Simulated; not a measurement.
# Charge state +1 of V_O in YVO4 (I4_1/amd), part 2 of 2

How does the lattice of YVO4 (I4_1/amd) respond to V_O at charge +1, and which states lie at the filling edge? The model is a cell of 24 host atoms with 1 O taken out.

Plane-wave PAW DFT, PBEsol; relaxation and single points of a defect supercell at fixed charge in a uniform background.

So far: The starting structure; Relaxation, PBEsol.

## Step 2: Relaxation, PBEsol (continued)

Level of this step: plane-wave PAW DFT, PBEsol; relaxation of all atoms of a defect supercell at fixed charge in a uniform background; PAW set soft_1.

Relaxation path:

| step | energy less that of the first step (eV) | largest force component (eV/Å) |
| --- | --- | --- |
| 1 | 0.0000 | 2.2723 |
| 2 | -0.8493 | 1.2343 |
| 3 | -0.9761 | 0.5759 |
| 4 | -1.0135 | 0.0870 |
| 5 | -1.0147 | 0.0457 |
| 6 | -1.0151 | 0.0260 |
| 7 | -1.0153 | 0.0024 |

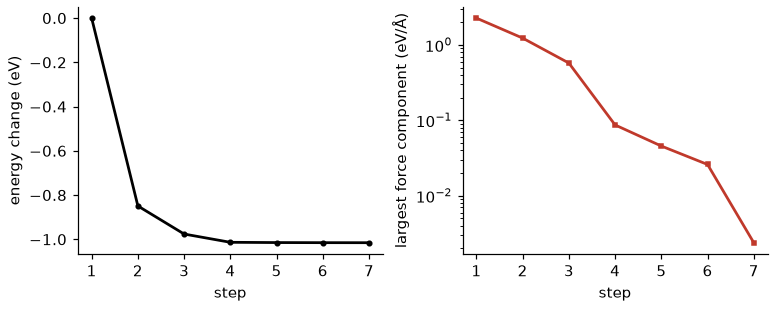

Energy and largest force along the relaxation.

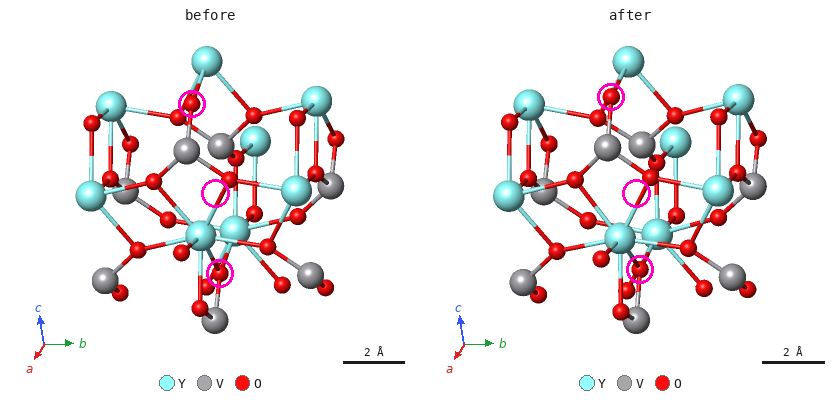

Before and after: the atoms that start within 5 Å of the centre. O20, which moves most, is ringed if it is among them. A ring with no atom in it marks the empty centre.

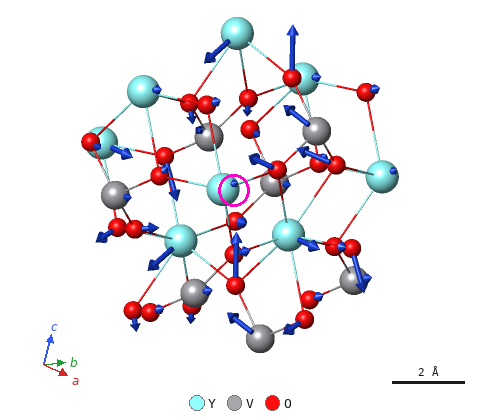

Displacements in the relaxation from the typed sites near the centre, exaggerated, the mean shift taken out; the longest in the cell stands for 0.19 Å. A ring marks the centre wherever it is empty.

The atoms that moved most (Å, from the sites as typed, ahead of the random displacement, the mean shift of all atoms taken out):

| atom | dx | dy | dz | length |
| --- | --- | --- | --- | --- |
| O20 | -0.055 | -0.005 | 0.182 | 0.190 |
| O11 | -0.160 | -0.029 | 0.002 | 0.163 |
| O15 | 0.102 | 0.001 | -0.127 | 0.163 |
| Y3 | -0.091 | -0.001 | -0.134 | 0.162 |
| O13 | -0.157 | 0.030 | -0.011 | 0.160 |
| V6 | -0.148 | -0.003 | 0.030 | 0.151 |
| Y2 | 0.119 | 0.000 | 0.002 | 0.119 |
| O19 | -0.066 | -0.001 | -0.075 | 0.100 |

The relaxed structure:

```xyz
23
Lattice="7.1084 0.0000 0.0000 0.0000 7.1084 0.0000 0.0000 0.0000 6.2395" Properties=species:S:1:pos:R:3 pbc="T T T"
Y     0.0399   -0.0003    0.0116
Y     3.6737    3.5551    3.1138
Y    -0.0905    3.5540    1.4180
Y     3.5774   -0.0006    4.6921
V     0.0354    0.0020    3.1201
V     3.4061    3.5519    0.0214
V    -0.0376    3.5588    4.6749
V     3.5949    0.0019    1.5742
O     4.9020    0.0082    0.4707
O     0.0584    1.3473    2.0465
O     3.3943    4.8383    5.1424
O     0.0553    5.7711    2.0375
O     3.3980    2.2725    5.1293
O     2.2793    0.0005    0.4879
O     5.8979    3.5558    3.4534
O     0.0091    4.8696    5.7183
O     3.5961    1.3208    2.6711
O     1.3303   -0.0067    4.2305
O     4.8009    3.5536    1.0071
O     2.1873    3.5504    1.2646
O     5.8288   -0.0026    4.2000
O     0.0274    2.2456    5.7116
O     3.5986    5.7841    2.6580
```

The largest force component ends at 0.0024 eV/Å, within the tolerance of 0.02 eV/Å. The energy fell by 1.02 eV, counted from the randomly displaced start.

Neighbours of the ideal centre at the end:

| atom | distance (Å) |
| --- | --- |
| V7 | 1.733 |
| Y2 | 2.409 |
| O20 | 2.484 |
| O15 | 2.526 |
| Y3 | 2.585 |
| O22 | 2.805 |
| O16 | 2.822 |
| O13 | 2.892 |
| O11 | 2.898 |

## Step 3: Single point on the relaxed structure

The relaxed structure is kept and the sampling changed to a 2×2×2 shifted mesh. This run also reports how far each state near the gap is spread, and the spin density at the nuclei.

The sampling is now a 2×2×2 shifted mesh.

qp1_M1.point/input.yaml

```yaml
crystal:
  checkpoint: "../qp1_M1.relax.run"
  host: checkpoint
total_charge: 1
basis:
  ecutwfc: 420
  xc_grid: 2
hamiltonian:
  xc: pbesol
  pseudopotentials: { kind: paw, paw: { folder: soft_1 }, xc_functional: pbe }
kpoints:
  mp_grid: { grid: [2, 2, 2], shift: [0.5, 0.5, 0.5] }
magnetization:
  spin_polarized: true
  initial_magnetization: 1
  spin_locking: { lock_magnetization: hard }
scf:
  occupations: { method: fermi_dirac, width: 0.01 }
  max_iter: 60
output:
  forces: true
  eigenvalues: true
  charged_corrections:
    epsilon: [4.01, 4.01, 4.89]
    static_epsilon: [9.78, 9.78, 15.47]
    defect_position: [0.184622, 0.5, 0.575205]
  eigenstates: { localisation: true }
  populations: true
  efg: {}
checkpoint:
  read: "../qp1_M1.relax.run"
  write: "../qp1_M1.point.run"
  compress: false
  write_wavefunctions: false
  write_every: 100000
```

Run with:

```
$ dft run input.yaml --threads 4 --pin off --max-ram 15073MiB --backend cpu --events-out ev --progress --plain --runs-dir out
```

Numbers of over 12 decimals in the logs are rounded to 6 here.

Output:

```text
[...]
crystal.checkpoint: the structure is that of <dir>, a `relax` run, at its step 7: its result, under pbesol at a charge of 1 e; 23 atoms read, 0 with a starting moment; crystal.structure_sha256 for this input is
Y: output.efg is read without spin–orbit coupling, which moves field gradients at and beside such atoms by some per cent and up to a factor of two; PAW files take it under magnetization.noncollinear and magnetization.spin_orbit
[...]
Crystal: 23 atoms, lattice volume = 315.274 Å³
Basis set: ecut = 420 eV, 6121 PW (Γ), exchange–correlation on 96×96×90 points (8 copies of the dense FFT grid, shifted against one another)
Bands: 116, of which v1, the nominal top of the filled ones, is band 93 counted from 1 (92 counted from 0)
Symmetry: 1 space group operations
[...]
k-points: 4 of 8 (time reversal used)
[...]
Stability of the state it starts from, as read at its close in the collinear treatment: not read negative (Ritz values of 1 − χ₀K, real part plus size of imaginary part, from 1.1 to 2.2, by its mixing steps under no symmetry); [...]
Starting moments: Σ|m| = 1 μB on 23 of 23 sites; this step starts from the density that it was given
[...]
iter 1 solved again at ethr=5.56e-7 eV; its pass at ethr=3.10e-3 eV (dr2=1.03e-3 eV) is discarded
[...]
SCF iter   9: F=-35173.348795 eV  HF=-35173.348795 eV  |F-HF|=1.74e-8  |Δ(HF+E_count)|=  3.13e-10  Δρ=1.55e-6 (↑1.55e-6 ↓1.48e-6)  dr2=2.81e-8  dr2_m=4.36e-10  M=1.000 μB ∫|m|=1.177 μB  ethr=5.41e-11  ⟨swp⟩=2.0  Hψ=2323  notcnv=0
SCF 1 converged in 9 iterations: F = -35173.348795 eV  dr2 = 2.81e-8
[...]
SCF converged after 9 iterations
[...]
Magnetization: 1.0000 μB (93.0000 up, 92.0000 down)
Absolute magnetization: 1.1779 μB (∫|ρ↑−ρ↓|, with the PAW one-centre terms)
[...]
Per-site moments (μB) at R_I (Å): [(0.000191606, 0.944390), (0.00347418, 0.928098), (0.00626187, 0.930062), [... 20 left out ...]
Free energy (F): -35173.348795 eV
[...]
Internal energy: -35173.348795 eV  (E = F + TS)
E sigma→0 (E₀):  -35173.348795 eV
Fermi energy:    8.111242 (↑ 8.169037, ↓ 7.437830) eV
[...]
--- Forces (eV/Å), atoms counted from 1 ---
  atom   1  Y      0.01423474     0.02402029    -0.00223961
  atom   2  Y      0.02575374    -0.02120025     0.00587601
  atom   3  Y      0.01187401     0.02604723     0.03173214
  [... 3 atoms left out ...]
  atom   7  V      0.01674536     0.04042371     0.00187966
  [... 2 atoms left out ...]
  atom  10  O     -0.00127006    -0.00478230    -0.01990905
  atom  11  O      0.00411132     0.01855902    -0.04693284
  [... 1 atom left out ...]
  atom  13  O     -0.00288095     0.02006466     0.05106104
  [... 1 atom left out ...]
  atom  15  O     -0.02939727     0.00142565     0.00662490
  atom  16  O      0.01245256    -0.03385534    -0.01506097
  [... 3 atoms left out ...]
  atom  20  O     -0.00675934     0.00294062    -0.02385917
  [... 1 atom left out ...]
  atom  22  O     -0.00728224    -0.04099376     0.02723041
  [... 1 atom left out ...]
  max |Σ_I F_I| component: 5.73e-5 eV/Å
--- PAW observables at the nuclei: V_zz in 10²¹ V/m², potentials from the cell's mean, atoms counted from 1 ---
  [... 2 lines on atoms farther from the defect left out ...]
  atom   2  Y  V_zz =    +9.123341   η = 0.8470   by run symmetry: allowed
            electrostatic potential = -5713.375283 V   contact ρ = 458739.256489 e/Å³   contact ρ_s (e/Å³): all electrons +0.196890, valence +0.196176
  atom   3  Y  V_zz =    +6.869409   η = 0.0727   by run symmetry: allowed
[...]
atom   7  V  V_zz =   +11.447120   η = 0.6676   by run symmetry: allowed
[...]
atom  10  O  V_zz =    -2.386932   η = 0.3401   by run symmetry: allowed
[...]
atom  11  O  V_zz =    +1.156603   η = 0.3237   by run symmetry: allowed
[...]
atom  13  O  V_zz =    +1.154160   η = 0.3235   by run symmetry: allowed
[...]
atom  15  O  V_zz =    -3.627034   η = 0.9341   by run symmetry: allowed
[...]
atom  16  O  V_zz =    +2.725825   η = 0.4504   by run symmetry: allowed
[...]
atom  20  O  V_zz =    -2.631194   η = 0.8376   by run symmetry: allowed
[...]
atom  22  O  V_zz =    +2.718702   η = 0.4608   by run symmetry: allowed
[...]
F Makov-Payne    = n/a  (the rows are of the electrons' constant alone; dft place-levels tells what screens the charge)
[...]
--- Band table (eV; the first three rows and the last of 8) ---
[...]
[... further k-points left out ...]
--- Löwdin populations: 23 sites ---
  site symbol       q [e]    m [muB]
     0      Y      9.8254     0.0032
     1      Y      9.8026     0.0424
     2      Y      9.8609     0.0567
  [... 3 atoms left out ...]
     6      V     11.7012     0.8922
  [... 2 atoms left out ...]
     9      O      6.6012     0.0023
    10      O      6.5806     0.0081
  [... 1 atom left out ...]
    12      O      6.5818     0.0082
  [... 1 atom left out ...]
    14      O      6.5716    -0.0320
    15      O      6.5342    -0.0151
  [... 3 atoms left out ...]
    19      O      6.6087     0.0021
  [... 1 atom left out ...]
    21      O      6.5344    -0.0156
  [... 1 atom left out ...]
  spilling = 0.003594 (of n_electrons = 185.000000)
```

Elapsed: 12 s, on 4 threads of Intel Xeon Platinum 8488C (Sapphire Rapids), shared host; peak memory 1.1 GiB; 43 s of CPU time.

Under PBEsol at a 2×2×2 shifted mesh the largest force component on this structure is 0.07 eV/Å.

States next to the filling edge at the first k-point, on the run's own zero (eigenstates.tsv). The participation number counts the atoms that a state is spread over, of 23; bands count from 0.

| spin | band | energy (eV) | occupation | participation | largest share on | share |
| --- | --- | --- | --- | --- | --- | --- |
| down | 86 | 5.490 | 1.00 | 13.2 | O18 | 0.14 |
| down | 87 | 5.596 | 1.00 | 13.4 | O10 | 0.13 |
| down | 88 | 5.743 | 1.00 | 9.3 | O17 | 0.19 |
| down | 89 | 5.801 | 1.00 | 9.9 | O9 | 0.18 |
| down | 90 | 5.900 | 1.00 | 8.7 | O14 | 0.15 |
| down | 91 | 6.079 | 1.00 | 10.6 | O14 | 0.15 |
| down | 92 | 8.788 | 0.00 | 2.4 | V7 | 0.63 |
| down | 93 | 9.305 | 0.00 | 2.2 | V7 | 0.66 |
| down | 94 | 9.355 | 0.00 | 2.2 | V7 | 0.66 |
| down | 95 | 9.588 | 0.00 | 4.0 | V6 | 0.48 |
| down | 96 | 9.706 | 0.00 | 2.6 | V6 | 0.61 |
| up | 87 | 5.593 | 1.00 | 13.6 | O10 | 0.13 |
| up | 88 | 5.738 | 1.00 | 9.2 | O17 | 0.19 |
| up | 89 | 5.798 | 1.00 | 10.0 | O9 | 0.18 |
| up | 90 | 5.895 | 1.00 | 8.8 | O14 | 0.16 |
| up | 91 | 6.075 | 1.00 | 10.5 | O14 | 0.15 |
| up | 92 | 7.407 | 1.00 | 2.1 | V7 | 0.69 |
| up | 93 | 8.910 | 0.00 | 2.2 | V7 | 0.65 |
| up | 94 | 8.985 | 0.00 | 2.1 | V7 | 0.67 |
| up | 95 | 9.565 | 0.00 | 3.7 | V6 | 0.50 |
| up | 96 | 9.643 | 0.00 | 2.7 | V6 | 0.60 |
| up | 97 | 9.958 | 0.00 | 6.4 | V5 | 0.32 |

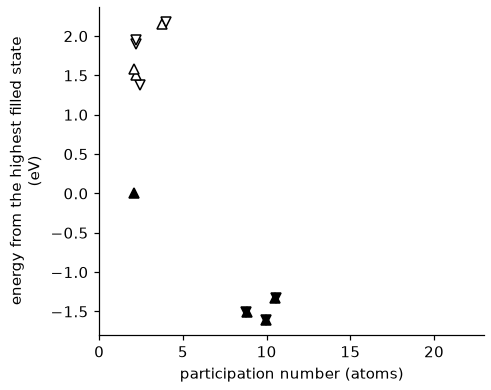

States next to the filling edge at the first k-point: energy against spread. Filled marks are occupied, open marks empty; triangles up and down are the spins.

Under PBEsol at the first k-point of a 2×2×2 shifted mesh, the highest filled state is spin up, spread over 2 of 23 atoms, and the lowest empty one, 1.38 eV above it, is spin down, spread over 2 of 23 atoms.

Valence electrons by atom (Löwdin), nearest atoms first, with the excess over far atoms of the same element, which can also hold differences between inequivalent host sites (the log counts sites from 0):

| atom | distance from the centre (Å) | electrons | excess |
| --- | --- | --- | --- |
| V7 | 1.73 | 11.701 | 0.159 |
| Y2 | 2.41 | 9.803 | -0.022 |
| O20 | 2.48 | 6.609 | 0.027 |
| O15 | 2.53 | 6.572 | -0.010 |
| Y3 | 2.58 | 9.861 | 0.036 |
| O22 | 2.81 | 6.534 | -0.047 |
| O16 | 2.82 | 6.534 | -0.047 |
| O13 | 2.89 | 6.582 | 0.000 |

The largest moments in the atoms' spheres: V7 0.44, O15 -0.03, O22 -0.02, O16 -0.02, O13 0.01, O11 0.01 μB.

Isotropic hyperfine couplings from the contact spin densities (Fermi contact term with core polarisation, no dipolar part), the largest:

| atom | isotope | distance from the centre (Å) | contact spin density (e/Å³) | A (MHz) |
| --- | --- | --- | --- | --- |
| V7 | 51V | 1.73 | 5.19 | 906.2 |
| Y3 | 89Y | 2.58 | 0.240 | -7.8 |
| Y2 | 89Y | 2.41 | 0.197 | -6.4 |
| O20 | 17O | 2.48 | 0.0557 | -5.0 |
| O11 | 17O | 2.90 | 0.0488 | -4.4 |
| O13 | 17O | 2.89 | 0.0483 | -4.3 |
| V6 | 51V | 3.39 | 0.0150 | 2.6 |
| O22 | 17O | 2.81 | -0.0262 | 2.4 |
| O12 | 17O | 2.98 | 0.0254 | -2.3 |
| O16 | 17O | 2.82 | -0.0252 | 2.3 |

## Step 4: A series in k-mesh

qp1_M1.s0/input.yaml, as its differences from qp1_M1.point/input.yaml of step 3:

```diff
@@ -11,3 +11,3 @@
 kpoints:
-  mp_grid: { grid: [2, 2, 2], shift: [0.5, 0.5, 0.5] }
+  mp_grid: { grid: [1, 1, 1] }
 magnetization:
@@ -26,8 +26,5 @@
     defect_position: [0.184622, 0.5, 0.575205]
-  eigenstates: { localisation: true }
-  populations: true
-  efg: {}
 checkpoint:
   read: "../qp1_M1.relax.run"
-  write: "../qp1_M1.point.run"
+  write: "../qp1_M1.s0.run"
   compress: false
```

Single points on the same structure, on Intel Xeon Platinum 8488C (Sapphire Rapids), shared host:

| setting | threads | energy less the last (eV) | largest force (eV/Å) | SCF cycles | time | peak memory (GiB) |
| --- | --- | --- | --- | --- | --- | --- |
| 1x1x1 Gamma | 4 | 0.5111 | 0.408 | 11 | 2.5 s | 0.60 |
| 1x1x1 zone corner | 4 | -0.5381 | 0.456 | 11 | 2.5 s | 0.71 |
| 2x2x2 Gamma | 4 | 0.0056 | 0.062 | 9 | 8.1 s | 1.3 |
| 2x2x2 shifted | 4 | -0.0034 | 0.074 | 9 | 8.6 s | 1.1 |
| 3x3x3 Gamma | 4 | 0.0000 | 0.068 | 9 | 27 s | 1.5 |

From the caveats of place-levels on the PBEsol run of this state at a 2×2×2 shifted mesh, each cut to its opening words:

- charge +1 (1 μB): its alignment with the host at atomic sites is doubtful: the mean over the far sites moves by +0.1363 eV from their farther parts to their nearer, more than [...]
- charge +1 (1 μB): the far atoms show a dipole or second moment of the defect's charge, for which the correction takes or leaves out 0.057 eV: further moments aren't read, and [...]
- charge +1 (1 μB): its displacements don't fall off away from the defect: farther atoms stand 0.05 Å off the host's places

## Step 5: What came out

```yaml
charge: +1
total_moment: 1.00 μB, locked in the input
energy_gained_in_the_first_finished_relaxation_of_this_state_as_set_up: 1.02 eV, from the randomly displaced start
largest_displacement_from_the_ideal_sites: 0.19 Å
atoms_nearest_to_the_centre: V 1.73, Y 2.41, O 2.48, O 2.53, Y 2.58, O 2.81, O 2.82 Å
correction_by_place_levels_image_charge_and_alignment_pbesol: 0.04 eV
highest_filled_state_at_the_first_k_point: spin up, spread over 2 of 23 atoms
lowest_empty_state_at_the_first_k_point: 1.38 eV above it, spin down, spread over 2 of 23 atoms
largest_contact_hyperfine_coupling: 906 MHz (51V, V7)
```

What this shows: At charge +1 the cell relaxes by 1.02 eV from its start (a figure that depends in part on that start) in its first finished relaxation; after the last one (PBEsol) atoms stand up to 0.19 Å from the ideal sites; at the first k-point the highest filled state is spread over 2 of 23 atoms and the lowest empty one lies 1.38 eV above it. place-levels (PBEsol) holds charge +1 at 1 μB, and puts (+1/0) at 2.44 eV above the valence top, with a gap of 2.93 eV. The energy fell by 1.015 eV from the randomly displaced start; against the sites as typed, O20 ends farthest off, by 0.19 Å, once the mean shift is taken out. Against a neutral run at the same places, place-levels reads the difference in charge as narrow (0.91 Å where it is widest against the cell, wide from 1.08 Å); the carrier so read can be that of either run. What this leaves open: the images are only 6.2 Å apart; PBEsol makes the gap too small and tends to spread out bound carriers.

[Logs are printed without paths, hosts, clocks, repeated set-up lines and the standing remarks that a program may print on its own settings, such as how far it seeks lower states.]

[Hosts, paths, dates, database ids (printed as entryN), source tags and the programs' standing remarks are cut or masked in the printed files.]

[A defect's name tells the site on which it was built; relaxed atoms can leave that site.]

[For some hosts the program warned that the k-mesh of the response run may be too coarse for force constants and the static dielectric constant; such warnings are not shown here.]
